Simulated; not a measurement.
# Two runs on CdTe

System: CdTe (P6₃mc, 4 atoms in the cell).
Method of run A: DFT PBE, scalar-relativistic, plane waves, PAW, PAW set soft_1, no spin polarisation.

The structure derives from a Materials Project entry. Text and figures count atoms from 1; the logs count them from 0 in places.

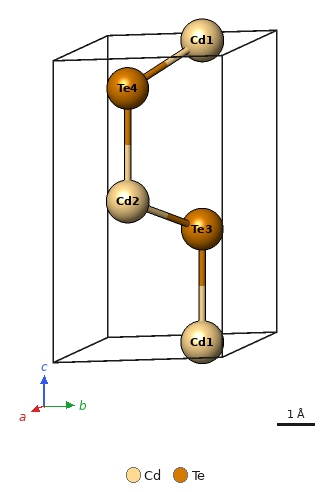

**Figure 1.** The structure as given in the input (ball-and-stick view of the cell of the calculation, seen slightly off an axis; atoms are numbered from 1 in the order of the input). Near neighbours in the crystal (not all of them lie inside the picture): Cd has 4 Te at 2.89 to 3.10 Å; Te has 4 Cd at 2.89 to 3.10 Å.

## Input, run A
```yaml
crystal:
  lattice:
    - [4.6759062032, 0.0, 0.0]
    - [-2.3379531016, 4.0494535577, 0.0]
    - [0.0, 0.0, 8.282]
  atoms:
    - { symbol: Cd, position: [0.3333333333, 0.6666666667, 0.0002450465] }
    - { symbol: Cd, position: [0.6666666667, 0.3333333333, 0.5002450465] }
    - { symbol: Te, position: [0.3333333333, 0.6666666667, 0.3747549535] }
    - { symbol: Te, position: [0.6666666667, 0.3333333333, 0.8747549535] }
basis:
  ecutwfc: 420
kpoints:
  mp_grid: { grid: [9, 9, 4] }
hamiltonian:
  xc: pbe
  pseudopotentials: { kind: paw, paw: { folder: soft_1 } }
scf:
  occupations: { method: gaussian, width: 0.05 }
output:
  forces: true
  stress: true
  eigenvalues: true
```

Launched with:
```bash
dft run input.yaml --threads 1 --pin off --max-ram 2048MiB --backend cpu --events-out ev --progress --plain --runs-dir out
```

Hardware: 1 thread of Arm Neoverse N1, 98 GiB of memory available, shared host.

## Output, shortened to warnings, some set-up lines, iterations and results (run A)
```
Basis set: ecut = 420 eV, 3069 PW (Γ), exchange–correlation on 64×64×120 points (8 copies of the dense FFT grid, shifted against one another)
Symmetry: 12 space group operations
k-points: 36 of 324 (time reversal used)
Initial density: superposition of atomic densities (chi_scale 0.1, normalization cell, long waves kept (reshape's long-wave potential 0.00 eV rms))
[...]
SCF iter   1: F=—  HF=-30470.908231 eV  |F-HF|=—  |Δ(HF+E_count)|=         —  Δρ=2.08e-2  dr2=4.84e-1  ethr=3.10e-3  ⟨swp⟩=8.7  Hψ=6871  notcnv=0  defer=13
SCF iter   2: F=—  HF=-30470.817668 eV  |F-HF|=—  |Δ(HF+E_count)|=   9.06e-2  Δρ=9.38e-3  dr2=1.08e-1  ethr=6.72e-4  ⟨swp⟩=2.3  Hψ=2644  notcnv=0  defer=112
SCF iter   3: F=—  HF=-30470.827428 eV  |F-HF|=—  |Δ(HF+E_count)|=   9.76e-3  Δρ=3.73e-3  dr2=1.87e-2  ethr=1.50e-4  ⟨swp⟩=3.0  Hψ=2656  notcnv=0  defer=76
SCF iter   4: F=—  HF=-30470.829877 eV  |F-HF|=—  |Δ(HF+E_count)|=   2.45e-3  Δρ=5.71e-4  dr2=6.60e-4  ethr=2.60e-5  ⟨swp⟩=3.0  Hψ=2840  notcnv=0  defer=76
SCF iter   5: F=—  HF=-30470.830483 eV  |F-HF|=—  |Δ(HF+E_count)|=   6.06e-4  Δρ=2.42e-4  dr2=1.59e-4  ethr=9.17e-7  ⟨swp⟩=2.0  Hψ=2473  notcnv=0  defer=76
SCF iter   6: F=—  HF=-30470.830799 eV  |F-HF|=—  |Δ(HF+E_count)|=   3.17e-4  Δρ=5.74e-5  dr2=9.25e-6  ethr=2.21e-7  ⟨swp⟩=2.0  Hψ=2132  notcnv=0  defer=76
SCF iter   7: F=—  HF=-30470.830885 eV  |F-HF|=—  |Δ(HF+E_count)|=   8.56e-5  Δρ=1.86e-5  dr2=7.41e-7  ethr=1.29e-8  ⟨swp⟩=2.0  Hψ=2135  notcnv=0  defer=76
SCF iter   8: F=-30470.830889 eV  HF=-30470.830889 eV  |F-HF|=1.44e-7  |Δ(HF+E_count)|=   3.49e-6  Δρ=3.79e-6  dr2=3.19e-8  ethr=1.39e-10  ⟨swp⟩=13.1  Hψ=7747  notcnv=0
SCF 1 converged in 8 iterations: F = -30470.830889 eV  dr2 = 3.19e-8
SCF converged after 8 iterations
Free energy (F): -30470.830889 eV
Harris-Foulkes:  -30470.830889 eV  (|F-HF|=1.44e-7)
Internal energy: -30470.830889 eV  (E = F + TS)
E sigma→0 (E₀):  -30470.830889 eV
Fermi energy:    5.894773 eV
--- Per-component energies (eV) ---
  E_band       = -1690.611764
  E_kinetic    = 1221.474053
  E_local      = -12261.557918  (includes V_loc(G=0)·N_el)
  E_nonlocal   = 372.469594
  E_hartree    = 5740.291212
  E_xc         = -555.038079
  E_vxc        = -591.941243  (∫ρ·V_xc dr)
  E_paw        = -17543.738206  (= ΣΔE_a)
  E_vpaw       = -1911.640309  (= ΣTr[D̂ρ^β])
  E_aug_tail   = 0.000853  (compensation charges beyond the density's cutoff)
  E_ewald      = -7444.732398
  E_smearing   = -0.000000  (= −TS)
  E_closure    = 0.000000  (closes the sum)
  Σ components = -30470.830889   (vs F -30470.830889, Δ=0.00e0)
--- Forces (eV/Å), atoms counted from 1 ---
  atom   1  Cd     0.00000000    -0.00000000     0.11747798
  atom   2  Cd     0.00000000     0.00000000     0.11747798
  atom   3  Te    -0.00000000    -0.00000000    -0.11745324
  atom   4  Te     0.00000000     0.00000000    -0.11745324
  max |Σ_I F_I| component: 4.95e-5 eV/Å
--- Stress (GPa, compression-positive) ---
       -0.953830       0.000000       0.000000
        0.000000      -0.953830      -0.000000
        0.000000       0.000000      -3.976310
  P = ⅓ Tr σ = -1.9613 GPa (-19.613 kbar)
```

For run B the input was changed thus:
```diff
-    - [0.0, 0.0, 8.282]
+    - [0.0, 0.0, 7.0551]
```

Predict how the results change.

With the same functional and potentials, run B lies 34.3 meV per atom higher. The gap on the mesh goes from 0.40 to 0.90 eV. The pressure goes from −1.96 to 4.18 GPa. The largest force goes from 0.117 to 0.896 eV/Å. The volume per atom goes from 39.20 to 33.40 Å³. The number of SCF iterations is the same. The plane waves at Γ go from 3069 to 2597.

## Output, shortened to warnings, some set-up lines, iterations and results (run B)
```
Basis set: ecut = 420 eV, 2597 PW (Γ), exchange–correlation on 64×64×96 points (8 copies of the dense FFT grid, shifted against one another)
Symmetry: 12 space group operations
k-points: 36 of 324 (time reversal used)
Initial density: superposition of atomic densities (chi_scale 0.1, normalization cell, long waves kept (reshape's long-wave potential 0.00 eV rms))
[...]
SCF iter   1: F=—  HF=-30470.736512 eV  |F-HF|=—  |Δ(HF+E_count)|=         —  Δρ=2.12e-2  dr2=4.14e-1  ethr=3.10e-3  ⟨swp⟩=9.3  Hψ=7058  notcnv=0  defer=6
SCF iter   2: F=—  HF=-30470.678221 eV  |F-HF|=—  |Δ(HF+E_count)|=   5.83e-2  Δρ=1.03e-2  dr2=1.09e-1  ethr=5.74e-4  ⟨swp⟩=2.1  Hψ=2638  notcnv=0  defer=101
SCF iter   3: F=—  HF=-30470.690899 eV  |F-HF|=—  |Δ(HF+E_count)|=   1.27e-2  Δρ=3.86e-3  dr2=1.73e-2  ethr=1.51e-4  ⟨swp⟩=3.0  Hψ=2678  notcnv=0  defer=65
SCF iter   4: F=—  HF=-30470.692384 eV  |F-HF|=—  |Δ(HF+E_count)|=   1.49e-3  Δρ=6.70e-4  dr2=9.56e-4  ethr=2.40e-5  ⟨swp⟩=2.0  Hψ=1996  notcnv=0  defer=65
SCF iter   5: F=—  HF=-30470.693228 eV  |F-HF|=—  |Δ(HF+E_count)|=   8.43e-4  Δρ=2.99e-4  dr2=2.11e-4  ethr=1.33e-6  ⟨swp⟩=2.8  Hψ=2638  notcnv=0  defer=65
SCF iter   6: F=—  HF=-30470.693592 eV  |F-HF|=—  |Δ(HF+E_count)|=   3.65e-4  Δρ=7.96e-5  dr2=1.30e-5  ethr=2.93e-7  ⟨swp⟩=2.0  Hψ=2131  notcnv=0  defer=65
SCF iter   7: F=—  HF=-30470.693644 eV  |F-HF|=—  |Δ(HF+E_count)|=   5.18e-5  Δρ=2.12e-5  dr2=7.85e-7  ethr=1.81e-8  ⟨swp⟩=2.0  Hψ=2132  notcnv=0  defer=65
SCF iter   8: F=-30470.693648 eV  HF=-30470.693648 eV  |F-HF|=1.25e-7  |Δ(HF+E_count)|=   3.35e-6  Δρ=4.82e-6  dr2=4.60e-8  ethr=1.39e-10  ⟨swp⟩=12.9  Hψ=7895  notcnv=0
SCF 1 converged in 8 iterations: F = -30470.693648 eV  dr2 = 4.60e-8
SCF converged after 8 iterations
Free energy (F): -30470.693648 eV
Harris-Foulkes:  -30470.693648 eV  (|F-HF|=1.25e-7)
Internal energy: -30470.693648 eV  (E = F + TS)
E sigma→0 (E₀):  -30470.693648 eV
Fermi energy:    8.193245 eV
--- Per-component energies (eV) ---
  E_band       = -1565.276777
  E_kinetic    = 1227.681130
  E_local      = -11601.443219  (includes V_loc(G=0)·N_el)
  E_nonlocal   = 373.249873
  E_hartree    = 5471.890095
  E_xc         = -558.382334
  E_vxc        = -596.622791  (∫ρ·V_xc dr)
  E_paw        = -17544.047387  (= ΣΔE_a)
  E_vpaw       = -1911.921417  (= ΣTr[D̂ρ^β])
  E_aug_tail   = 0.000855  (compensation charges beyond the density's cutoff)
  E_ewald      = -7839.642661
  E_smearing   = -0.000000  (= −TS)
  E_closure    = 0.000000  (closes the sum)
  Σ components = -30470.693648   (vs F -30470.693648, Δ=0.00e0)
--- Forces (eV/Å), atoms counted from 1 ---
  atom   1  Cd     0.00000000    -0.00000000    -0.89590974
  atom   2  Cd     0.00000000     0.00000000    -0.89590974
  atom   3  Te     0.00000000    -0.00000000     0.89588370
  atom   4  Te    -0.00000000     0.00000000     0.89588370
  max |Σ_I F_I| component: 5.21e-5 eV/Å
--- Stress (GPa, compression-positive) ---
        1.337353       0.000000      -0.000000
        0.000000       1.337353       0.000000
       -0.000000       0.000000       9.852225
  P = ⅓ Tr σ = 4.1756 GPa (41.756 kbar)
```

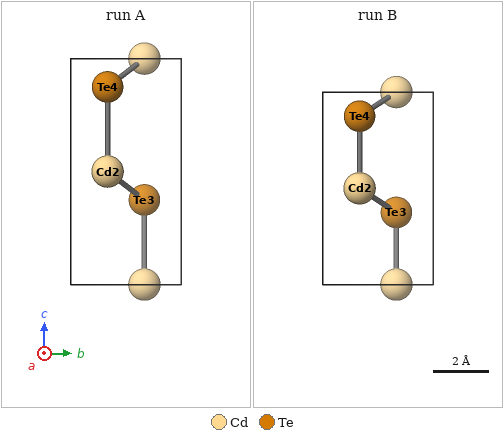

**Figure 2.** The two input geometries at one scale (ball-and-stick view of the cell of the calculation, along the a axis). The atoms keep their places relative to the cell (all moves are under 0.005 Å). The drawn cell changes as follows: a = b stay at 4.676 Å, c 8.282 → 7.055 Å (−14.8 %); the volume changes by −14.8 %. Among the contacts that change: Cd–Te 3.102 → 2.642 Å, Cd–Te 2.893 → 2.841 Å.

## The two runs side by side

| quantity | run A | run B |
| --- | --- | --- |
| outcome | converged | converged |
| free energy per atom (eV) | −7617.7077 | −7617.6734 |
| gap on the mesh (eV) | 0.40 | 0.90 |
| pressure (GPa) | −1.96 | 4.18 |
| volume per atom (Å³) | 39.20 | 33.40 |
| largest force (eV/Å) | 0.117 | 0.896 |
| SCF iterations | 8 | 8 |
| irreducible k-points | 36 | 36 |
| plane waves at Γ | 3069 | 2597 |
| wall time (shared host) | 43 s | 35 s |
